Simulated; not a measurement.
# K2AgBiCl6: structure and electronic properties, part 3 of 4

The task, for K2AgBiCl6: find the equilibrium cell, see whether it has a gap, which orbitals make up the states near it and how charge is shared and get the carriers' masses.

DFT r2SCAN, scalar-relativistic, plane waves, PAW. Earlier steps stand in the parts before.

### 4 Bands, states and charges

Contents of input.yaml:

```yaml
crystal:
  lattice:
    - [0.0, 5.3526475799, 5.3526475799]
    - [5.3526475799, 0.0, 5.3526475799]
    - [5.3526475799, 5.3526475799, 0.0]
  atoms:
    - { symbol: K, position: [0.75, 0.75, 0.75] }
    - { symbol: K, position: [0.25, 0.25, 0.25] }
    - { symbol: Ag, position: [0.5, 0.5, 0.5] }
    - { symbol: Bi, position: [0.0, 0.0, 0.0] }
    - { symbol: Cl, position: [0.7484810213, 0.2515189787, 0.2515189787] }
    - { symbol: Cl, position: [0.2515189787, 0.2515189787, 0.7484810213] }
    - { symbol: Cl, position: [0.2515189787, 0.7484810213, 0.7484810213] }
    - { symbol: Cl, position: [0.2515189787, 0.7484810213, 0.2515189787] }
    - { symbol: Cl, position: [0.7484810213, 0.2515189787, 0.7484810213] }
    - { symbol: Cl, position: [0.7484810213, 0.7484810213, 0.2515189787] }
basis:
  ecutwfc: 500
kpoints:
  mp_grid: { grid: [6, 6, 6] }
  band_path:
    path:
      - [[0.0, 0.0, 0.0], [0.5, 0.0, 0.5], [0.625, 0.25, 0.625]]
      - [[0.375, 0.375, 0.75], [0.0, 0.0, 0.0], [0.5, 0.5, 0.5], [0.5, 0.25, 0.75], [0.5, 0.0, 0.5]]
    npoints: 14
hamiltonian:
  xc: r2scan
scf:
  occupations: { method: gaussian, width: 0.02 }
  n_extra_bands: 25
output:
  forces: true
  stress: true
  eigenvalues: true
  populations: true
  dos: { projected: true, de: 0.02, nscf_kmesh: { grid: [9, 9, 9] } }
  bader: true
  write_density: true
  write_potential: true
  elf: true
  volumetric_format: npy
```

Command:

```bash
$ dft run input.yaml --threads 2 --pin off --max-ram 5120MiB --backend cpu --events-out ev --progress --plain --runs-dir out
```

Output:

```text
Warning: RAYON_NUM_THREADS=2 ignored (pool sized by the plan → 2); use --threads N
scf.n_extra_bands = 25 over 47 filled bands (N_el = 94.0): the run solves 72 bands
Engine: dft, aarch64-unknown-linux-gnu
Pseudopotentials: kind: paw
Pseudopotential: K, paw, valence charge 9, recommended cutoff 500 eV (meta_gga), K.paw
Pseudopotential: Ag, paw, valence charge 19, recommended cutoff 500 eV (meta_gga), Ag.paw
Pseudopotential: Bi, paw, valence charge 15, recommended cutoff 500 eV (meta_gga), Bi.paw
Pseudopotential: Cl, paw, valence charge 7, recommended cutoff 500 eV (meta_gga), Cl.paw
Functional definition: r2SCAN
  parameter k0 = 0.174
  parameter k1 = 0.065
  parameter a1 = 4.9479
  exchange = r2scan_x(k0 = k0, k1 = k1, a1 = a1)
  correlation = r2scan_c
Crystal: 10 atoms, lattice volume = 306.716 Å³
Basis set: ecut = 500 eV, 7799 PW (Γ), exchange–correlation on 240×240×240 points (64 copies of the dense FFT grid, shifted against one another)
Bands: 72, of which v1, the nominal top of the filled ones, is band 47 counted from 1 (46 counted from 0)
Symmetry: 48 space group operations
Space group: Fm-3m (ITA 225), of the structure as read, at distance tolerance 6.7e-5 Å
k-points: 16 of 216
Non-local potential: K, projectors of the file, l = 0: 3, l = 1: 2, l = 2: 2
Non-local potential: Ag, projectors of the file, l = 0: 3, l = 1: 2, l = 2: 2, l = 3: 1
Non-local potential: Bi, projectors of the file, l = 0: 2, l = 1: 2, l = 2: 2, l = 3: 2
Non-local potential: Cl, projectors of the file, l = 0: 2, l = 1: 2, l = 2: 2
PAW form: soft (Blöchl's): semilocal exchange-correlation on the pseudo side does not see the compensation charge
PAW frozen core: K, regenerated for the run's functional (the file was generated under x = pbe(κ = 0.804, μ = 0.2195149727645171), c = pbe(β = 0.06672455060314922))
PAW frozen core: Ag, regenerated for the run's functional (the file was generated under x = pbe(κ = 0.804, μ = 0.2195149727645171), c = pbe(β = 0.06672455060314922))
PAW frozen core: Bi, regenerated for the run's functional (the file was generated under x = pbe(κ = 0.804, μ = 0.2195149727645171), c = pbe(β = 0.06672455060314922))
PAW frozen core: Cl, regenerated for the run's functional (the file was generated under x = pbe(κ = 0.804, μ = 0.2195149727645171), c = pbe(β = 0.06672455060314922))
PAW one-centre angular grid: K, 302 points (default); XC on 160 Gauss nodes
PAW one-centre angular grid: Ag, 590 points (default); XC on 160 Gauss nodes
PAW one-centre angular grid: Bi, 590 points (default); XC on 160 Gauss nodes
PAW one-centre angular grid: Cl, 302 points (default); XC on 160 Gauss nodes
Initial density: superposition of atomic densities (neutral atoms: chi_scale 0, normalization atom), corrected by the library's trained network
Initial wavefunctions: pseudopotential atomic-orbital guess
Functional: x = r2scan, c = r2scan; τ floored in thin density (d = 2e-4 eV/Å³)
SCF iter   1: F=—  HF=-29615.847065 eV  |F-HF|=—  |Δ(HF+E_count)|=         —  Δρ=4.84e-3  dr2=5.56e-2  dr2_τ=1.97e-2  ethr=1.77e-3  ⟨swp⟩=8.1  Hψ=5914  notcnv=0  defer=152
preconditioner: auto → Resta (q_TF=auto, 2.240 Å⁻¹)  ε∞=2.6  [insulator: Δε(μ)=2.183 eV  Ē_g=14.240 eV  σ=0.020 eV  W_gap=1.00  n_scr=58 (ndim 8)  ℏωp=18.0 eV  f_vac=0.132  D(μ)=0.00/eV (n_scr^D=0)  ε∞_Penn≈2.6]
SCF iter   2: F=—  HF=-29615.891469 eV  |F-HF|=—  |Δ(HF+E_count)|=   4.44e-2  Δρ=2.36e-3  dr2=7.37e-3  dr2_τ=1.06e-3  ethr=5.91e-5  ⟨swp⟩=3.1  Hψ=1866  notcnv=0  defer=319
SCF iter   3: F=—  HF=-29615.891793 eV  |F-HF|=—  |Δ(HF+E_count)|=   3.25e-4  Δρ=9.10e-4  dr2=1.56e-3  dr2_τ=7.14e-5  ethr=7.84e-6  ⟨swp⟩=2.0  Hψ=1649  notcnv=0  defer=319
SCF iter   4: F=—  HF=-29615.891881 eV  |F-HF|=—  |Δ(HF+E_count)|=   8.74e-5  Δρ=1.48e-4  dr2=6.87e-5  dr2_τ=1.22e-5  ethr=1.66e-6  ⟨swp⟩=2.0  Hψ=1217  notcnv=0  defer=319
SCF iter   5: F=—  HF=-29615.892206 eV  |F-HF|=—  |Δ(HF+E_count)|=   3.26e-4  Δρ=4.21e-5  dr2=5.65e-6  dr2_τ=5.84e-7  ethr=7.31e-8  ⟨swp⟩=2.4  Hψ=1395  notcnv=0  defer=319
SCF iter   6: F=—  HF=-29615.892209 eV  |F-HF|=—  |Δ(HF+E_count)|=   2.72e-6  Δρ=1.23e-5  dr2=3.93e-7  dr2_τ=4.38e-8  ethr=6.01e-9  ⟨swp⟩=2.0  Hψ=1217  notcnv=0  defer=319
SCF iter   7: F=-29615.892209 eV  HF=-29615.892209 eV  |F-HF|=1.51e-8  |Δ(HF+E_count)|=   2.98e-7  Δρ=2.64e-6  dr2=2.67e-8  dr2_τ=1.97e-9  ethr=1.06e-10  ⟨swp⟩=19.8  Hψ=10797  notcnv=0
SCF 1 converged in 7 iterations: F = -29615.892209 eV  dr2 = 2.67e-8
NSCF: frozen V_eff on 86 k-points
NSCF: frozen V_eff on 35 k-points
SCF converged after 7 iterations
Free energy (F): -29615.892209 eV
Harris-Foulkes:  -29615.892209 eV  (|F-HF|=1.51e-8)
Internal energy: -29615.892209 eV  (E = F + TS)
E sigma→0 (E₀):  -29615.892209 eV
Fermi energy:    4.606599 eV
--- Per-component energies (eV) ---
  E_band       = -1055.314744
  E_kinetic    = 2299.150786
  E_local      = -9058.252990  (includes V_loc(G=0)·N_el)
  E_nonlocal   = 845.214269
  E_hartree    = 3555.895776
  E_xc         = -1211.403635
  E_vxc        = -1600.200935  (∫ρ·V_xc dr)
  E_paw        = -20187.866986  (= ΣΔE_a)
  E_vpaw       = -748.544953  (= ΣTr[D̂ρ^β])
  E_aug_tail   = -0.000014  (compensation charges beyond the density's cutoff)
  E_vtau       = 95.523407  (kinetic-family band-sum trace: ∫τ·v_τ [+ j·A + Jᵃ·Aᵃ] dr)
  E_ewald      = -5857.784841
  E_core_change = -0.844574  (= ΣΔE_core)
  E_smearing   = -0.000000  (= −TS)
  E_closure    = 0.000000  (closes the sum)
  Σ components = -29615.892209   (vs F -29615.892209, Δ=0.00e0)
--- Forces (eV/Å), atoms counted from 1 ---
  atom   1  K     -0.00000000     0.00000000     0.00000000
  atom   2  K      0.00000000     0.00000000     0.00000000
  atom   3  Ag     0.00000000    -0.00000000     0.00000000
  atom   4  Bi    -0.00000000    -0.00000000     0.00000000
  atom   5  Cl    -0.00228855    -0.00000000     0.00000000
  atom   6  Cl    -0.00000000    -0.00000000    -0.00228855
  atom   7  Cl     0.00228855     0.00000000     0.00000000
  atom   8  Cl     0.00000000    -0.00228855     0.00000000
  atom   9  Cl    -0.00000000     0.00228855    -0.00000000
  atom  10  Cl     0.00000000     0.00000000     0.00228855
  max |Σ_I F_I| component: 1.06e-17 eV/Å
--- Stress (GPa, compression-positive) ---
        0.003895       0.000000      -0.000000
        0.000000       0.003895       0.000000
        0.000000       0.000000       0.003895
  P = ⅓ Tr σ = 0.0039 GPa (0.039 kbar)
--- Band table (eV; the first three rows and the last of 16) ---
  k-point 0: bands = ["-88.8756", "-51.5582", "-51.5582", "-51.5582", "-27.7058", "-27.7052", "-20.4729", "-20.4729", "-20.4247", "-20.4247", "-20.4247", "-12.4704", "-11.7693", "-11.7693", "-11.7693", "-11.5232", "-11.5232", "-10.3949", "-10.3949", "-10.3949", "-10.3880", "-10.3880", "-10.3880", "-7.1357", "-1.3735", "-1.3735", "-1.3735", "-0.6251", "-0.6251", "-0.3129", "-0.3129", "-0.3129", "0.5021", "1.0042", "1.0042", "1.0042", "1.0786", "1.0786", "1.0786", "1.3623", "1.3623", "1.3623", "1.5520", "1.5520", "1.5520", "2.7725", "2.7725", "6.5241", "6.5241", "6.5241", "7.2327", "8.7262", "9.3442", "9.3442", "9.6768", "10.2894", "10.2894", "10.2894", "10.6419", "10.6419", "10.6419", "12.0207", "12.0207", "12.3239", "12.3239", "12.3239", "13.1361", "13.1361", "13.1361", "13.5248", "13.5248", "13.5248"]
  k-point 1: bands = ["-88.8756", "-51.5582", "-51.5582", "-51.5582", "-27.7057", "-27.7053", "-20.4729", "-20.4729", "-20.4247", "-20.4247", "-20.4247", "-12.4458", "-11.8099", "-11.7614", "-11.7614", "-11.5337", "-11.5337", "-10.3934", "-10.3934", "-10.3904", "-10.3871", "-10.3871", "-10.3856", "-7.0969", "-1.5380", "-1.4253", "-1.4253", "-0.4772", "-0.4772", "-0.2844", "-0.2648", "-0.2648", "0.4783", "0.8732", "0.8732", "1.0376", "1.0915", "1.0915", "1.1651", "1.4320", "1.4320", "1.4496", "1.4728", "1.4728", "1.5117", "2.5795", "2.5795", "6.3021", "6.8096", "6.8096", "7.4708", "8.8738", "9.4804", "9.4804", "9.7513", "10.3329", "10.3866", "10.3866", "10.7009", "10.7079", "10.7079", "11.8411", "11.8411", "12.1192", "12.3617", "12.3617", "12.8102", "13.1158", "13.1158", "13.2419", "13.2667", "13.2667"]
  k-point 2: bands = ["-88.8756", "-51.5582", "-51.5582", "-51.5582", "-27.7056", "-27.7054", "-20.4729", "-20.4729", "-20.4247", "-20.4247", "-20.4247", "-12.3856", "-11.9012", "-11.7431", "-11.7431", "-11.5571", "-11.5571", "-10.3898", "-10.3898", "-10.3859", "-10.3859", "-10.3824", "-10.3802", "-7.0179", "-1.8132", "-1.5009", "-1.5009", "-0.1980", "-0.1557", "-0.1557", "-0.1370", "-0.1370", "0.2885", "0.6324", "0.6324", "1.1037", "1.1037", "1.1306", "1.2755", "1.2755", "1.3773", "1.4049", "1.5088", "1.5088", "1.6668", "2.2480", "2.2480", "5.8909", "7.3817", "7.3817", "8.0459", "9.0901", "9.8300", "9.8300", "9.9557", "10.4438", "10.5309", "10.5309", "10.7720", "10.8264", "10.8264", "11.5447", "11.5447", "11.7773", "12.1806", "12.3754", "12.3754", "12.4795", "12.7537", "12.7537", "13.0805", "13.0805"]
  k-point 15: bands = ["-88.8756", "-51.5582", "-51.5582", "-51.5582", "-27.7055", "-27.7054", "-20.4729", "-20.4729", "-20.4247", "-20.4247", "-20.4247", "-12.3284", "-11.8605", "-11.7833", "-11.7806", "-11.6389", "-11.5398", "-10.3861", "-10.3854", "-10.3847", "-10.3812", "-10.3783", "-10.3729", "-6.9683", "-1.6109", "-1.2032", "-1.1271", "-0.7387", "-0.3867", "-0.2839", "-0.0351", "0.1478", "0.3782", "0.4750", "0.6165", "0.6828", "0.7201", "0.7397", "0.8596", "1.1096", "1.1168", "1.3951", "1.5141", "1.6642", "1.7242", "2.4268", "3.4305", "6.8659", "7.0666", "7.2320", "9.1595", "9.3420", "9.5920", "9.7087", "10.1512", "10.5903", "10.8420", "10.9801", "10.9916", "11.2049", "11.2564", "11.2670", "11.5020", "11.5432", "11.6284", "11.7039", "11.7294", "11.8494", "12.0581", "12.5038", "12.5240", "12.5968"]
--- Löwdin populations: 10 sites ---
  site symbol       q [e]
     0      K      8.2074
     1      K      8.2074
     2     Ag     18.3292
     3     Bi     13.7956
     4     Cl      7.5247
     5     Cl      7.5247
     6     Cl      7.5247
     7     Cl      7.5247
     8     Cl      7.5247
     9     Cl      7.5247
  spilling = 0.003321 (of n_electrons = 94.000000)
--- Bader charges: 10 sites ---
  site symbol  charge [e]  shift [e]
     0      K      0.9230     0.0000
     1      K      0.9230     0.0000
     2     Ag      0.6629     0.0011
     3     Bi      1.7141     0.0005
     4     Cl     -0.7039     0.0003
     5     Cl     -0.7039     0.0003
     6     Cl     -0.7039     0.0003
     7     Cl     -0.7039     0.0003
     8     Cl     -0.7039     0.0003
     9     Cl     -0.7039     0.0003
  estimated error of the sums over rays = 4.0e-4 e
```

It took 1.9 min on 2 threads of Arm Neoverse V2, shared host; peak memory 2.1 GiB.

Site by site:

| atom | Löwdin electrons | Bader charge (e) | Bader volume (Å³) |
| --- | --- | --- | --- |
| K1 | 8.21 | +0.92 | 26.7 |
| K2 | 8.21 | +0.92 | 26.7 |
| Ag3 | 18.33 | +0.66 | 18.0 |
| Bi4 | 13.80 | +1.71 | 19.8 |
| Cl5 | 7.52 | -0.70 | 35.4 |
| Cl6 | 7.52 | -0.70 | 35.4 |
| Cl7 | 7.52 | -0.70 | 35.4 |
| Cl8 | 7.52 | -0.70 | 35.4 |
| Cl9 | 7.52 | -0.70 | 35.4 |
| Cl10 | 7.52 | -0.70 | 35.4 |

The Löwdin counts miss 0.31 of the 94 electrons, which the atomic orbitals do not span, so they are no charges.

From bands.tsv, the levels nearest the gap at the path's corners, in eV from the valence-band top:

| point | band 44 | band 45 | band 46 | band 47 | band 48 | band 49 | band 50 | band 51 |
| --- | --- | --- | --- | --- | --- | --- | --- | --- |
| Γ | -1.98 | -1.98 | -0.76 | -0.76 | 2.99 | 2.99 | 2.99 | 3.70 |
| X | -1.81 | -1.81 | -0.76 | 0.00 | 3.44 | 3.44 | 3.77 | 5.31 |
| U | -1.84 | -1.84 | -1.09 | -0.22 | 3.05 | 3.69 | 3.85 | 5.63 |
| K | -1.84 | -1.84 | -1.09 | -0.22 | 3.05 | 3.69 | 3.85 | 5.63 |
| Γ | -1.98 | -1.98 | -0.76 | -0.76 | 2.99 | 2.99 | 2.99 | 3.70 |
| L | -2.00 | -1.70 | -1.42 | -1.42 | 2.16 | 4.16 | 4.16 | 5.14 |
| W | -1.94 | -1.81 | -1.27 | -0.12 | 3.31 | 3.62 | 3.62 | 5.83 |
| X | -1.81 | -1.81 | -0.76 | 0.00 | 3.44 | 3.44 | 3.77 | 5.31 |

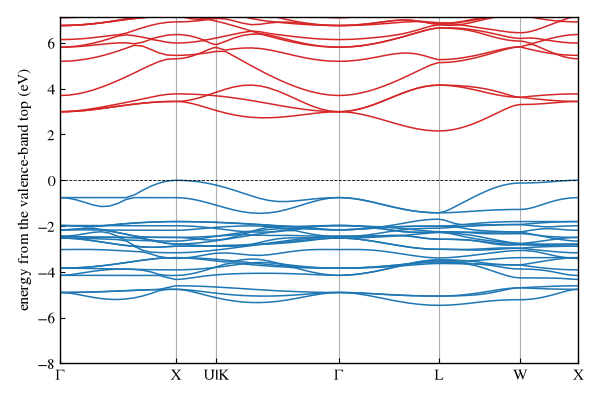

Bands along the path; filled bands blue, empty bands red. Deeper bands lie below the window drawn.

States per cell in windows of 1 eV, from dos.tsv and pdos.tsv (zero at the valence-band top):

| from | to | total | K 4s | Ag 4d | Bi 6p | Cl 3p |
| --- | --- | --- | --- | --- | --- | --- |
| -5 | -4 | 4.42 | 0.00 | 0.63 | 0.64 | 3.03 |
| -4 | -3 | 11.90 | 0.20 | 2.50 | 0.06 | 8.86 |
| -3 | -2 | 18.88 | 0.05 | 2.59 | 0.13 | 15.77 |
| -2 | -1 | 5.97 | 0.01 | 3.02 | 0.11 | 2.70 |
| -1 | 0 | 2.11 | 0.00 | 0.87 | 0.06 | 1.02 |
| 0 | 1 | 0.00 | 0.00 | 0.00 | 0.00 | 0.00 |
| 1 | 2 | 0.00 | 0.00 | 0.00 | 0.00 | 0.00 |
| 2 | 3 | 1.53 | 0.00 | 0.01 | 0.81 | 0.21 |
| 3 | 4 | 3.81 | 0.05 | 0.04 | 2.32 | 0.90 |
| 4 | 5 | 1.58 | 0.69 | 0.02 | 0.45 | 0.24 |
| 5 | 6 | 3.31 | 2.15 | 0.00 | 0.03 | 0.21 |
| 6 | 7 | 8.51 | 0.29 | 0.00 | 0.25 | 0.39 |
| 7 | 8 | 12.31 | 0.10 | 0.00 | 0.03 | 0.10 |

A further 51 or so states lie below the table's range.

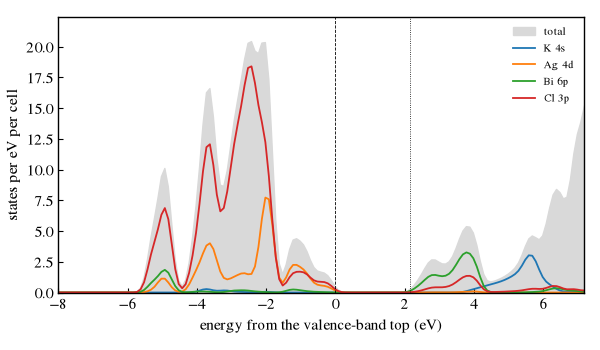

Total and projected density of states, smoothed over about 0.40 eV. The dotted line marks the lowest empty level found on the path.

Axes a, b and c in the maps are those of this run's conventional cell (a, b, c = 10.705, 10.705, 10.705 Å).

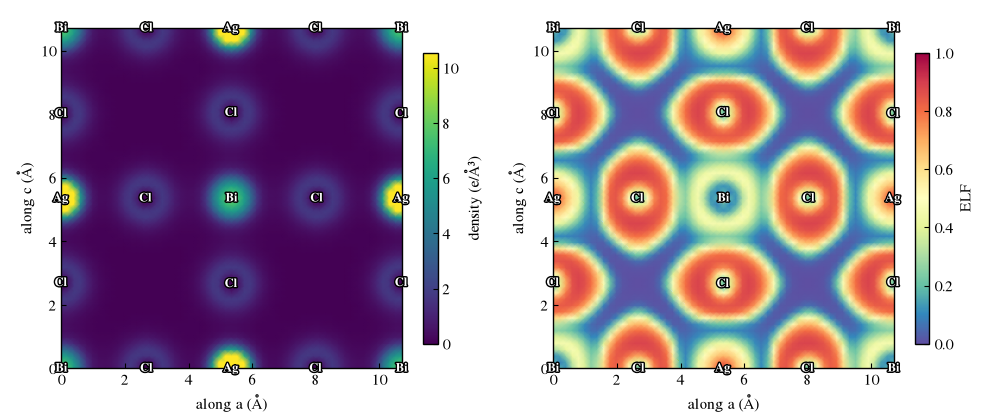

Density (left) and ELF (right) in a lattice plane of the grid's cell (edges 10.71 and 10.71 Å, at 0.000 of the third edge), which holds Ag and Bi and Cl. Only atoms in the plane are labelled; the density scale stops at 10.54 e/Å³. Both are smooth fields of the valence electrons: close to the nuclei they are not physical.

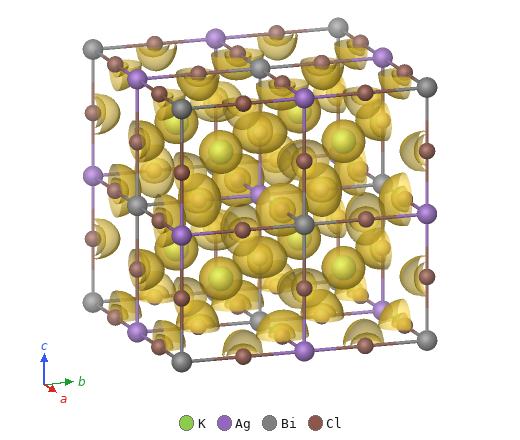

Surface of ELF = 0.83, drawn in one cell.

Maxima of ELF outside the ion cores: 0.89 in the shell around Cl, 0.8 Å from Cl.

[end of part 3 of 4]
